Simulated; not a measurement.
System: CdBr2 (layers cut from the bulk crystal).

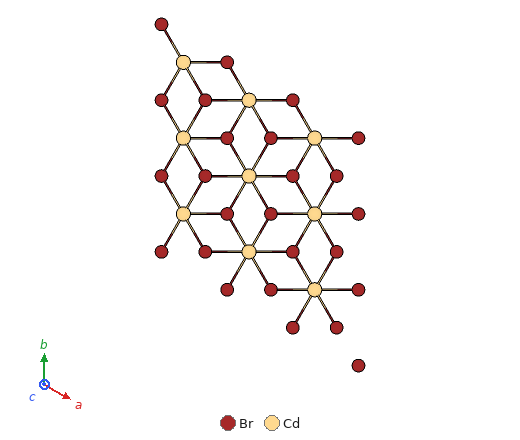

The structure (bromine red, cadmium orange). Bonds to atoms that aren't drawn are left out. 3×3×1 cells are drawn. Some periodic images of atoms are drawn too.

The cell holds 3 atoms: 2 Br and 1 Cd. Cell: a = 3.915 Å, b = 3.915 Å, c = 29.500 Å, α = 90.0°, β = 90.0°, γ = 120.0°. It derives from CdBr2. Vacuum lies along c.

```xyz
3
Lattice="3.9155 0.0000 0.0000 -1.9577 3.3909 0.0000 0.0000 0.0000 29.5000" Properties=species:S:1:pos:R:3
Br    0.0000    0.0000   13.1749
Cd    0.0000    2.2606   14.7500
Br    1.9577    1.1303   16.3251
```

The structure was relaxed with PBEsol-D3(BJ). The runs that relaxed it are not among those shown. PAW set soft_2, made with PBE.

Gaps computed with an electronic-structure code without a self-energy: PBEsol 3.35 eV, PBEsol+SOC 3.19 eV and HSE06 4.67 eV.

Question: Estimate the G0W0@PBEsol gap with 6×6×1 mesh, 466 empty bands, screening to 65 eV, default PAW files.

About 5.58 eV: on its mesh the run moves the gap from 3.35 eV by +2.23 eV. Among the scalar-relativistic levels given, HSE06 is nearest (−0.91 eV). Spin-orbit coupling is not in that value; its −0.16 eV at the PBEsol level would bring it to about 5.42 eV. Bands and cutoff are finite, so the gap is not at the basis limit. The miss can reach some tenths of an eV and take either sign; the mesh is an error of its own. The mesh in the plane is coarse for a sheet; gap and any exciton binding can still move on denser ones. The many-body steps are scalar-relativistic: spin-orbit coupling is not in them.

Measured cost of this study's runs, whether or not they are used above (CdBr2, 3 atoms, cutoff 420 eV), all on 4 threads of Arm Neoverse V2, shared host:

| run | level | k-mesh | empty bands | screening cutoff | frequencies | wall time |
| --- | --- | --- | --- | --- | --- | --- |
| SCF and bands | PBEsol | 6×6×1 | – | – | – | 2.7 s |
| G0W0 | PBEsol | 6×6×1 | 466 | 65 eV | contour deformation | 2.4 min |
| SCF and bands | HSE06 | 3×3×1 | – | – | – | 27 s |
| SCF and bands | PBEsol, spin-orbit | 6×6×1 | – | – | – | 8.9 s |

[Paths, hosts, dates, memory and timing lines, banners, echoed tables and standing remarks are left out of the program output.]

[Logs are printed without paths, hosts, clocks, repeated set-up lines and the standing remarks that a program may print on its own settings, such as how far it seeks lower states.]

[Runs of the session that timed out or met a known fault of the program may be left out.]

[Cells called generated may have been cut or substituted from an entry of the Crystallography Open Database or the Materials Project.]

[Hosts, paths, dates, database ids (printed as entryN), source tags and the programs' standing remarks are cut or masked in the printed files.]
